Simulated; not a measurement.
# BNH (doublet): PBE, r2SCAN, PBE0, B3LYP, r2SCANh over a scan of the angle B1–N2–H3, 6-31G

Aim: run BNH (doublet) with these functionals over a scan of the angle B1–N2–H3, and hold them against the top wave-function level at the same points.

Program: an electronic-structure code, Gaussian basis. Level of theory: 6-31G, all electrons in the functionals. These are calculated values, not measurements.

Plan: PBE, r2SCAN, PBE0, B3LYP, r2SCANh, at 67.4°; 84.1°; 108.4°; 120.1°; 141.7°; 155.8°; 180.0°.

15 further runs of the same task are left out: 2 for a known fault of the program, 1 for a mislabelled method, 8 that didn't finish, 4 set aside as unsound or not needed.

**1. The geometry**

The geometry derives from a PBE0/def2-TZVP stationary point (not a proven minimum). One angle is set to the value named; bond lengths are kept.

3 atoms, charge 0, spin multiplicity 2.

Atoms are counted from 1 here; the program's logs count them from 0.

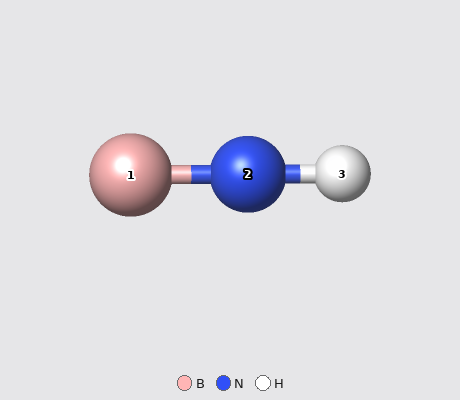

The structure; boron pink, nitrogen blue, hydrogen white; atoms are numbered from 1 in the order of the file.

No dispersion term is added. B3LYP takes the VWN-RPA correlation.

The geometry shown and the zero of energy belong to the point 180.0°. The yardstick, FCI, and other wave-function levels (R restricted, U unrestricted, valence and pair active spaces) come from earlier runs.

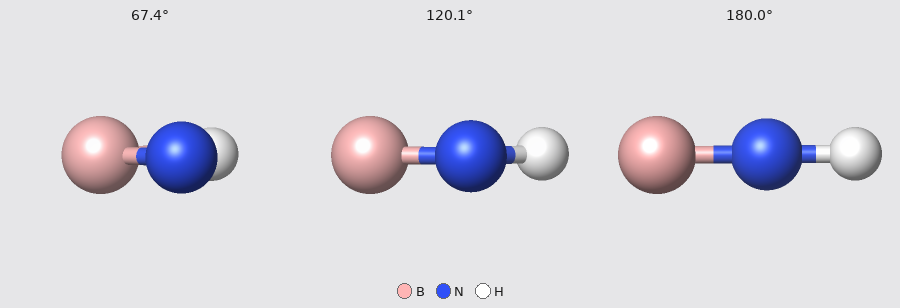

Three points of the scan; sticks are drawn by distance.

**2. PBE, 67.4°**

Contents of in.yaml:

```yaml
crystal:
  periodic: [false, false, false]
  atoms:
    - {symbol: B, position_ang: [0.564418, 0.000000, 0.419411]}
    - {symbol: N, position_ang: [-0.461837, 0.000000, -0.265016]}
    - {symbol: H, position_ang: [0.363993, 0.000000, -0.815776]}
basis:
  gaussian: {orbitals: 6-31G}
magnetization: {spin_polarized: true, initial_magnetization: 1}
hamiltonian: {xc: {name: PBE}}
output: {orbitals: {seedname: orbitals}}
```

Started as:

```
$ dft run in.yaml --threads 1 --pin off --events-out ev --progress --plain --max-ram 2393MiB
```

Log, cut to the lines that bear on the results:

```text
Functional definition: PBE
  name "PBE"
  cite "Perdew, Burke & Ernzerhof, Phys. Rev. Lett. 77, 3865 (1996) doi:10.1103/PhysRevLett.77.3865"
  parent pbe
[...]
290 factors; integrals over basis functions are off by at most 2.1e-4 eV
[...]
mean field -2174.23616636 eV, -79.9017053635 hartree, gradient 2.9e-5 eV, S^2 0.756047; 0 other end points of the search recorded, 0 dependent functions left out
reference -2174.23618482 eV, -79.9017060419 hartree; 7, 6 occupied and 13, 14 virtual orbitals, 290 factors
Total energy: -2174.23618482 eV, -79.9017060419 hartree
```

It took 0.39 s on 1 thread of Arm Neoverse V1, shared host.

From the report: ⟨S²⟩ of the determinant 0.756 (pure doublet: 0.75).

**3. PBE, 84.1°**

Contents of in.yaml:

```yaml
crystal:
  periodic: [false, false, false]
  atoms:
    - {symbol: B, position_ang: [0.503772, 0.000000, 0.506291]}
    - {symbol: N, position_ang: [-0.412213, 0.000000, -0.319913]}
    - {symbol: H, position_ang: [0.324882, 0.000000, -0.984762]}
basis:
  gaussian: {orbitals: 6-31G}
magnetization: {spin_polarized: true, initial_magnetization: 1}
hamiltonian: {xc: {name: PBE}}
output: {orbitals: {seedname: orbitals}}
```

The command is unchanged.

Log, cut to the lines that bear on the results:

```text
Functional definition: PBE
  name "PBE"
  cite "Perdew, Burke & Ernzerhof, Phys. Rev. Lett. 77, 3865 (1996) doi:10.1103/PhysRevLett.77.3865"
  parent pbe
[...]
290 factors; integrals over basis functions are off by at most 2.0e-4 eV
[...]
mean field -2174.97314798 eV, -79.9287889384 hartree, gradient 1.4e-5 eV, S^2 0.756277; 0 other end points of the search recorded, 0 dependent functions left out
reference -2174.97316712 eV, -79.9287896420 hartree; 7, 6 occupied and 13, 14 virtual orbitals, 290 factors
Total energy: -2174.97316712 eV, -79.9287896420 hartree
```

It took 0.42 s on 1 thread of Arm Neoverse V1, shared host.

From the report: ⟨S²⟩ of the determinant 0.756 (pure doublet: 0.75).

**4. PBE, 108.4°**

Contents of in.yaml:

```yaml
crystal:
  periodic: [false, false, false]
  atoms:
    - {symbol: B, position_ang: [0.396850, 0.000000, 0.613089]}
    - {symbol: N, position_ang: [-0.324723, 0.000000, -0.387397]}
    - {symbol: H, position_ang: [0.255928, 0.000000, -1.192490]}
basis:
  gaussian: {orbitals: 6-31G}
magnetization: {spin_polarized: true, initial_magnetization: 1}
hamiltonian: {xc: {name: PBE}}
output: {orbitals: {seedname: orbitals}}
```

Launched as before.

Log, cut to the lines that bear on the results:

```text
Functional definition: PBE
  name "PBE"
  cite "Perdew, Burke & Ernzerhof, Phys. Rev. Lett. 77, 3865 (1996) doi:10.1103/PhysRevLett.77.3865"
  parent pbe
[...]
290 factors; integrals over basis functions are off by at most 2.3e-4 eV
[...]
mean field -2175.72511512 eV, -79.9564232212 hartree, gradient 4.2e-5 eV, S^2 0.759625; 0 other end points of the search recorded, 0 dependent functions left out
reference -2175.72513557 eV, -79.9564239728 hartree; 7, 6 occupied and 13, 14 virtual orbitals, 290 factors
Total energy: -2175.72513557 eV, -79.9564239728 hartree
```

Wall time 0.42 s (1 thread of Arm Neoverse V1, shared host).

From the report: ⟨S²⟩ of the determinant 0.760 (pure doublet: 0.75).

**5. PBE, 120.1°**

Contents of in.yaml:

```yaml
crystal:
  periodic: [false, false, false]
  atoms:
    - {symbol: B, position_ang: [0.338700, 0.000000, 0.654965]}
    - {symbol: N, position_ang: [-0.277142, 0.000000, -0.413857]}
    - {symbol: H, position_ang: [0.218427, 0.000000, -1.273940]}
basis:
  gaussian: {orbitals: 6-31G}
magnetization: {spin_polarized: true, initial_magnetization: 1}
hamiltonian: {xc: {name: PBE}}
output: {orbitals: {seedname: orbitals}}
```

Same command.

Log, cut to the lines that bear on the results:

```text
Functional definition: PBE
  name "PBE"
  cite "Perdew, Burke & Ernzerhof, Phys. Rev. Lett. 77, 3865 (1996) doi:10.1103/PhysRevLett.77.3865"
  parent pbe
[...]
290 factors; integrals over basis functions are off by at most 2.5e-4 eV
[...]
mean field -2176.00803041 eV, -79.9668201665 hartree, gradient 1.8e-5 eV, S^2 0.761964; 0 other end points of the search recorded, 0 dependent functions left out
reference -2176.00805128 eV, -79.9668209334 hartree; 7, 6 occupied and 13, 14 virtual orbitals, 290 factors
Total energy: -2176.00805128 eV, -79.9668209334 hartree
```

It took 0.42 s on 1 thread of Arm Neoverse V1, shared host.

From the report: ⟨S²⟩ of the determinant 0.762 (pure doublet: 0.75).

**6. PBE, 141.7°**

Contents of in.yaml:

```yaml
crystal:
  periodic: [false, false, false]
  atoms:
    - {symbol: B, position_ang: [0.222552, 0.000000, 0.714078]}
    - {symbol: N, position_ang: [-0.182104, 0.000000, -0.451209]}
    - {symbol: H, position_ang: [0.143524, 0.000000, -1.388918]}
basis:
  gaussian: {orbitals: 6-31G}
magnetization: {spin_polarized: true, initial_magnetization: 1}
hamiltonian: {xc: {name: PBE}}
output: {orbitals: {seedname: orbitals}}
```

Same command.

Log, cut to the lines that bear on the results:

```text
Functional definition: PBE
  name "PBE"
  cite "Perdew, Burke & Ernzerhof, Phys. Rev. Lett. 77, 3865 (1996) doi:10.1103/PhysRevLett.77.3865"
  parent pbe
[...]
290 factors; integrals over basis functions are off by at most 2.8e-4 eV
[...]
mean field -2176.37307632 eV, -79.9802353562 hartree, gradient 7.8e-5 eV, S^2 0.765490; 0 other end points of the search recorded, 0 dependent functions left out
reference -2176.37309751 eV, -79.9802361347 hartree; 7, 6 occupied and 13, 14 virtual orbitals, 290 factors
Total energy: -2176.37309751 eV, -79.9802361347 hartree
```

Wall time 0.46 s (1 thread of Arm Neoverse V1, shared host).

From the report: ⟨S²⟩ of the determinant 0.765 (pure doublet: 0.75).

**7. PBE, 155.8°**

Contents of in.yaml:

```yaml
crystal:
  periodic: [false, false, false]
  atoms:
    - {symbol: B, position_ang: [0.142210, 0.000000, 0.739114]}
    - {symbol: N, position_ang: [-0.116364, 0.000000, -0.467029]}
    - {symbol: H, position_ang: [0.091711, 0.000000, -1.437614]}
basis:
  gaussian: {orbitals: 6-31G}
magnetization: {spin_polarized: true, initial_magnetization: 1}
hamiltonian: {xc: {name: PBE}}
output: {orbitals: {seedname: orbitals}}
```

Same command.

Log, cut to the lines that bear on the results:

```text
Functional definition: PBE
  name "PBE"
  cite "Perdew, Burke & Ernzerhof, Phys. Rev. Lett. 77, 3865 (1996) doi:10.1103/PhysRevLett.77.3865"
  parent pbe
[...]
290 factors; integrals over basis functions are off by at most 2.5e-4 eV
[...]
mean field -2176.51134979 eV, -79.9853168123 hartree, gradient 3.2e-5 eV, S^2 0.766716; 0 other end points of the search recorded, 0 dependent functions left out
reference -2176.51137083 eV, -79.9853175856 hartree; 7, 6 occupied and 13, 14 virtual orbitals, 290 factors
Total energy: -2176.51137083 eV, -79.9853175856 hartree
```

Run time: 0.45 s. Hardware: 1 thread of Arm Neoverse V1, shared host.

From the report: ⟨S²⟩ of the determinant 0.767 (pure doublet: 0.75).

**8. PBE, 180.0°**

Contents of in.yaml:

```yaml
crystal:
  periodic: [false, false, false]
  atoms:
    - {symbol: B, position_ang: [0.000000, 0.000000, 1.153245]}
    - {symbol: N, position_ang: [0.000000, 0.000000, -0.080303]}
    - {symbol: H, position_ang: [0.000000, 0.000000, -1.072942]}
basis:
  gaussian: {orbitals: 6-31G}
magnetization: {spin_polarized: true, initial_magnetization: 1}
hamiltonian: {xc: {name: PBE}}
output: {orbitals: {seedname: orbitals}}
```

Launched as before.

Log, cut to the lines that bear on the results:

```text
Functional definition: PBE
  name "PBE"
  cite "Perdew, Burke & Ernzerhof, Phys. Rev. Lett. 77, 3865 (1996) doi:10.1103/PhysRevLett.77.3865"
  parent pbe
[...]
290 factors; integrals over basis functions are off by at most 1.8e-4 eV
[...]
mean field -2176.59844946 eV, -79.9885176661 hartree, gradient 7.2e-5 eV, S^2 0.767324; 0 other end points of the search recorded, 0 dependent functions left out
reference -2176.59847011 eV, -79.9885184250 hartree; 7, 6 occupied and 13, 14 virtual orbitals, 290 factors
Total energy: -2176.59847011 eV, -79.9885184250 hartree
```

Run time: 0.42 s. Hardware: 1 thread of Arm Neoverse V1, shared host.

From the report: ⟨S²⟩ of the determinant 0.767 (pure doublet: 0.75).

**9. r2SCAN, 67.4°**

Contents of in.yaml:

```yaml
crystal:
  periodic: [false, false, false]
  atoms:
    - {symbol: B, position_ang: [0.564418, 0.000000, 0.419411]}
    - {symbol: N, position_ang: [-0.461837, 0.000000, -0.265016]}
    - {symbol: H, position_ang: [0.363993, 0.000000, -0.815776]}
basis:
  gaussian: {orbitals: 6-31G}
magnetization: {spin_polarized: true, initial_magnetization: 1}
hamiltonian: {xc: {name: r2SCAN}}
```

Same command.

Log, cut to the lines that bear on the results:

```text
Functional definition: r2SCAN
  name "r2SCAN"
  cite "Furness, Kaplan, Ning, Perdew & Sun, J. Phys. Chem. Lett. 11, 8208 (2020) doi:10.1021/acs.jpclett.0c02405"
  cite "Furness, Kaplan, Ning, Perdew & Sun, J. Phys. Chem. Lett. 11, 9248 (2020) doi:10.1021/acs.jpclett.0c03077"
  parent r2scan
[...]
290 factors; integrals over basis functions are off by at most 2.1e-4 eV
[...]
mean field -2175.80812999 eV, -79.9594739613 hartree, gradient 2.2e-5 eV, S^2 0.761763; 0 other end points of the search recorded, 0 dependent functions left out
reference -2175.80813506 eV, -79.9594741477 hartree; 7, 6 occupied and 13, 14 virtual orbitals, 290 factors
Total energy: -2175.80813506 eV, -79.9594741477 hartree
```

Run time: 1 s. Hardware: 1 thread of Arm Neoverse V1, shared host.

From the report: ⟨S²⟩ of the determinant 0.762 (pure doublet: 0.75).

**10. r2SCAN, 84.1°**

Contents of in.yaml:

```yaml
crystal:
  periodic: [false, false, false]
  atoms:
    - {symbol: B, position_ang: [0.503772, 0.000000, 0.506291]}
    - {symbol: N, position_ang: [-0.412213, 0.000000, -0.319913]}
    - {symbol: H, position_ang: [0.324882, 0.000000, -0.984762]}
basis:
  gaussian: {orbitals: 6-31G}
magnetization: {spin_polarized: true, initial_magnetization: 1}
hamiltonian: {xc: {name: r2SCAN}}
```

Launched as before.

Log, cut to the lines that bear on the results:

```text
Functional definition: r2SCAN
  name "r2SCAN"
  cite "Furness, Kaplan, Ning, Perdew & Sun, J. Phys. Chem. Lett. 11, 8208 (2020) doi:10.1021/acs.jpclett.0c02405"
  cite "Furness, Kaplan, Ning, Perdew & Sun, J. Phys. Chem. Lett. 11, 9248 (2020) doi:10.1021/acs.jpclett.0c03077"
  parent r2scan
[...]
290 factors; integrals over basis functions are off by at most 2.0e-4 eV
[...]
mean field -2176.55109423 eV, -79.9867773937 hartree, gradient 7.1e-5 eV, S^2 0.762045; 0 other end points of the search recorded, 0 dependent functions left out
reference -2176.55109941 eV, -79.9867775840 hartree; 7, 6 occupied and 13, 14 virtual orbitals, 290 factors
Total energy: -2176.55109941 eV, -79.9867775840 hartree
```

It took 0.99 s on 1 thread of Arm Neoverse V1, shared host.

From the report: ⟨S²⟩ of the determinant 0.762 (pure doublet: 0.75).

**11. r2SCAN, 108.4°**

Contents of in.yaml:

```yaml
crystal:
  periodic: [false, false, false]
  atoms:
    - {symbol: B, position_ang: [0.396850, 0.000000, 0.613089]}
    - {symbol: N, position_ang: [-0.324723, 0.000000, -0.387397]}
    - {symbol: H, position_ang: [0.255928, 0.000000, -1.192490]}
basis:
  gaussian: {orbitals: 6-31G}
magnetization: {spin_polarized: true, initial_magnetization: 1}
hamiltonian: {xc: {name: r2SCAN}}
output: {forces: true}
```

The command is unchanged.

Log:

```text
Functional definition: r2SCAN
  name "r2SCAN"
  cite "Furness, Kaplan, Ning, Perdew & Sun, J. Phys. Chem. Lett. 11, 8208 (2020) doi:10.1021/acs.jpclett.0c02405"
  cite "Furness, Kaplan, Ning, Perdew & Sun, J. Phys. Chem. Lett. 11, 9248 (2020) doi:10.1021/acs.jpclett.0c03077"
  parent r2scan
  parameter k0 = 0.174
  parameter k1 = 0.065
  parameter a1 = 4.9479
  exchange = r2scan_x(k0 = k0, k1 = k1, a1 = a1)
  correlation = r2scan_c
290 factors; integrals over basis functions are off by at most 2.3e-4 eV
mean field evaluation 1: about -2169.0066 eV, gradient 4.4e1 eV
mean field evaluation 2: about -2109.8131 eV, gradient 9.6e1 eV
mean field evaluation 4: about -2177.2565 eV, gradient 3.4e0 eV
mean field evaluation 8: about -2177.3251 eV, gradient 5.0e-2 eV
mean field evaluation 16: about -2177.3252 eV, gradient 1.3e-5 eV
mean field -2177.32516523 eV, -80.0152239782 hartree, gradient 1.3e-5 eV, S^2 0.767767; 0 other end points of the search recorded, 0 dependent functions left out
the calculation of the forces begins
reference -2177.32517067 eV, -80.0152241782 hartree; 7, 6 occupied and 13, 14 virtual orbitals, 290 factors
Total energy: -2177.32517067 eV, -80.0152241782 hartree
Atom 0 at     0.396850     0.000000     0.613089 Å, force     2.168262    -0.000000     5.205998 eV/Å
Atom 1 at    -0.324723     0.000000    -0.387397 Å, force    -1.885645     0.000000    -2.864384 eV/Å
Atom 2 at     0.255928     0.000000    -1.192490 Å, force    -0.282617    -0.000000    -2.341614 eV/Å
Dipole moment:     0.379698     0.000000    -0.018008 e Å
```

It took 1.2 s on 1 thread of Arm Neoverse V1, shared host.

From the report: ⟨S²⟩ of the determinant 0.768 (pure doublet: 0.75).

**12. r2SCAN, 120.1°**

Contents of in.yaml:

```yaml
crystal:
  periodic: [false, false, false]
  atoms:
    - {symbol: B, position_ang: [0.338700, 0.000000, 0.654965]}
    - {symbol: N, position_ang: [-0.277142, 0.000000, -0.413857]}
    - {symbol: H, position_ang: [0.218427, 0.000000, -1.273940]}
basis:
  gaussian: {orbitals: 6-31G}
magnetization: {spin_polarized: true, initial_magnetization: 1}
hamiltonian: {xc: {name: r2SCAN}}
```

Same command.

Log, cut to the lines that bear on the results:

```text
Functional definition: r2SCAN
  name "r2SCAN"
  cite "Furness, Kaplan, Ning, Perdew & Sun, J. Phys. Chem. Lett. 11, 8208 (2020) doi:10.1021/acs.jpclett.0c02405"
  cite "Furness, Kaplan, Ning, Perdew & Sun, J. Phys. Chem. Lett. 11, 9248 (2020) doi:10.1021/acs.jpclett.0c03077"
  parent r2scan
[...]
290 factors; integrals over basis functions are off by at most 2.5e-4 eV
[...]
mean field -2177.61984573 eV, -80.0260532867 hartree, gradient 9.0e-6 eV, S^2 0.771983; 0 other end points of the search recorded, 0 dependent functions left out
reference -2177.61985125 eV, -80.0260534899 hartree; 7, 6 occupied and 13, 14 virtual orbitals, 290 factors
Total energy: -2177.61985125 eV, -80.0260534899 hartree
```

Wall time 1.1 s (1 thread of Arm Neoverse V1, shared host).

From the report: ⟨S²⟩ of the determinant 0.772 (pure doublet: 0.75).

**13. r2SCAN, 141.7°**

Contents of in.yaml:

```yaml
crystal:
  periodic: [false, false, false]
  atoms:
    - {symbol: B, position_ang: [0.222552, 0.000000, 0.714078]}
    - {symbol: N, position_ang: [-0.182104, 0.000000, -0.451209]}
    - {symbol: H, position_ang: [0.143524, 0.000000, -1.388918]}
basis:
  gaussian: {orbitals: 6-31G}
magnetization: {spin_polarized: true, initial_magnetization: 1}
hamiltonian: {xc: {name: r2SCAN}}
```

Same command.

Log, cut to the lines that bear on the results:

```text
Functional definition: r2SCAN
  name "r2SCAN"
  cite "Furness, Kaplan, Ning, Perdew & Sun, J. Phys. Chem. Lett. 11, 8208 (2020) doi:10.1021/acs.jpclett.0c02405"
  cite "Furness, Kaplan, Ning, Perdew & Sun, J. Phys. Chem. Lett. 11, 9248 (2020) doi:10.1021/acs.jpclett.0c03077"
  parent r2scan
[...]
290 factors; integrals over basis functions are off by at most 2.8e-4 eV
[...]
mean field -2178.00086660 eV, -80.0400555456 hartree, gradient 1.9e-5 eV, S^2 0.778750; 0 other end points of the search recorded, 0 dependent functions left out
reference -2178.00087227 eV, -80.0400557537 hartree; 7, 6 occupied and 13, 14 virtual orbitals, 290 factors
Total energy: -2178.00087227 eV, -80.0400557537 hartree
```

It took 1.1 s on 1 thread of Arm Neoverse V1, shared host.

From the report: ⟨S²⟩ of the determinant 0.779 (pure doublet: 0.75).

**14. r2SCAN, 155.8°**

Contents of in.yaml:

```yaml
crystal:
  periodic: [false, false, false]
  atoms:
    - {symbol: B, position_ang: [0.142210, 0.000000, 0.739114]}
    - {symbol: N, position_ang: [-0.116364, 0.000000, -0.467029]}
    - {symbol: H, position_ang: [0.091711, 0.000000, -1.437614]}
basis:
  gaussian: {orbitals: 6-31G}
magnetization: {spin_polarized: true, initial_magnetization: 1}
hamiltonian: {xc: {name: r2SCAN}}
```

The command is unchanged.

Log, cut to the lines that bear on the results:

```text
Functional definition: r2SCAN
  name "r2SCAN"
  cite "Furness, Kaplan, Ning, Perdew & Sun, J. Phys. Chem. Lett. 11, 8208 (2020) doi:10.1021/acs.jpclett.0c02405"
  cite "Furness, Kaplan, Ning, Perdew & Sun, J. Phys. Chem. Lett. 11, 9248 (2020) doi:10.1021/acs.jpclett.0c03077"
  parent r2scan
[...]
290 factors; integrals over basis functions are off by at most 2.5e-4 eV
[...]
mean field -2178.14445336 eV, -80.0453322617 hartree, gradient 1.5e-5 eV, S^2 0.781307; 0 other end points of the search recorded, 0 dependent functions left out
reference -2178.14445905 eV, -80.0453324707 hartree; 7, 6 occupied and 13, 14 virtual orbitals, 290 factors
Total energy: -2178.14445905 eV, -80.0453324707 hartree
```

It took 1.1 s on 1 thread of Arm Neoverse V1, shared host.

From the report: ⟨S²⟩ of the determinant 0.781 (pure doublet: 0.75).

**15. r2SCAN, 180.0°**

Contents of in.yaml:

```yaml
crystal:
  periodic: [false, false, false]
  atoms:
    - {symbol: B, position_ang: [0.000000, 0.000000, 1.153245]}
    - {symbol: N, position_ang: [0.000000, 0.000000, -0.080303]}
    - {symbol: H, position_ang: [0.000000, 0.000000, -1.072942]}
basis:
  gaussian: {orbitals: 6-31G}
magnetization: {spin_polarized: true, initial_magnetization: 1}
hamiltonian: {xc: {name: r2SCAN}}
output: {forces: true}
```

Same command.

Log:

```text
Functional definition: r2SCAN
  name "r2SCAN"
  cite "Furness, Kaplan, Ning, Perdew & Sun, J. Phys. Chem. Lett. 11, 8208 (2020) doi:10.1021/acs.jpclett.0c02405"
  cite "Furness, Kaplan, Ning, Perdew & Sun, J. Phys. Chem. Lett. 11, 9248 (2020) doi:10.1021/acs.jpclett.0c03077"
  parent r2scan
  parameter k0 = 0.174
  parameter k1 = 0.065
  parameter a1 = 4.9479
  exchange = r2scan_x(k0 = k0, k1 = k1, a1 = a1)
  correlation = r2scan_c
290 factors; integrals over basis functions are off by at most 1.8e-4 eV
mean field evaluation 1: about -2170.7901 eV, gradient 4.2e1 eV
mean field evaluation 2: about -2125.0561 eV, gradient 8.6e1 eV
mean field evaluation 4: about -2178.1570 eV, gradient 3.6e0 eV
mean field evaluation 8: about -2178.2338 eV, gradient 1.0e-1 eV
mean field evaluation 16: about -2178.2341 eV, gradient 2.5e-5 eV
mean field -2178.23408570 eV, -80.0486261895 hartree, gradient 2.5e-5 eV, S^2 0.782712; 0 other end points of the search recorded, 0 dependent functions left out
the calculation of the forces begins
reference -2178.23409138 eV, -80.0486263981 hartree; 7, 6 occupied and 13, 14 virtual orbitals, 290 factors
Total energy: -2178.23409138 eV, -80.0486263981 hartree
Atom 0 at     0.000000     0.000000     1.153245 Å, force    -0.000000     0.000000     1.496622 eV/Å
Atom 1 at     0.000000     0.000000    -0.080303 Å, force     0.000000    -0.000000    -1.397607 eV/Å
Atom 2 at     0.000000     0.000000    -1.072942 Å, force    -0.000000     0.000000    -0.099015 eV/Å
Dipole moment:    -0.000000    -0.000000    -0.104715 e Å
```

Run time: 1.2 s. Hardware: 1 thread of Arm Neoverse V1, shared host.

From the report: ⟨S²⟩ of the determinant 0.783 (pure doublet: 0.75).

**16. PBE0, 67.4°**

Contents of in.yaml:

```yaml
crystal:
  periodic: [false, false, false]
  atoms:
    - {symbol: B, position_ang: [0.564418, 0.000000, 0.419411]}
    - {symbol: N, position_ang: [-0.461837, 0.000000, -0.265016]}
    - {symbol: H, position_ang: [0.363993, 0.000000, -0.815776]}
basis:
  gaussian: {orbitals: 6-31G}
magnetization: {spin_polarized: true, initial_magnetization: 1}
hamiltonian: {xc: {name: PBE0}}
output: {orbitals: {seedname: orbitals}}
```

The command is unchanged.

Log, cut to the lines that bear on the results:

```text
Functional definition: PBE0
  name "PBE0"
  cite "Adamo & Barone, J. Chem. Phys. 110, 6158 (1999) doi:10.1063/1.478522"
  cite "Perdew, Burke & Ernzerhof, Phys. Rev. Lett. 77, 3865 (1996) doi:10.1103/PhysRevLett.77.3865"
  parent pbe
[...]
290 factors; integrals over basis functions are off by at most 2.1e-4 eV
[...]
mean field -2174.26278273 eV, -79.9026834972 hartree, gradient 2.4e-5 eV, S^2 0.760733; 0 other end points of the search recorded, 0 dependent functions left out
reference -2174.26279663 eV, -79.9026840080 hartree; 7, 6 occupied and 13, 14 virtual orbitals, 290 factors
Total energy: -2174.26279663 eV, -79.9026840080 hartree
```

Run time: 0.45 s. Hardware: 1 thread of Arm Neoverse V1, shared host.

From the report: ⟨S²⟩ of the determinant 0.761 (pure doublet: 0.75).

(Continued in part 2 of 3.)
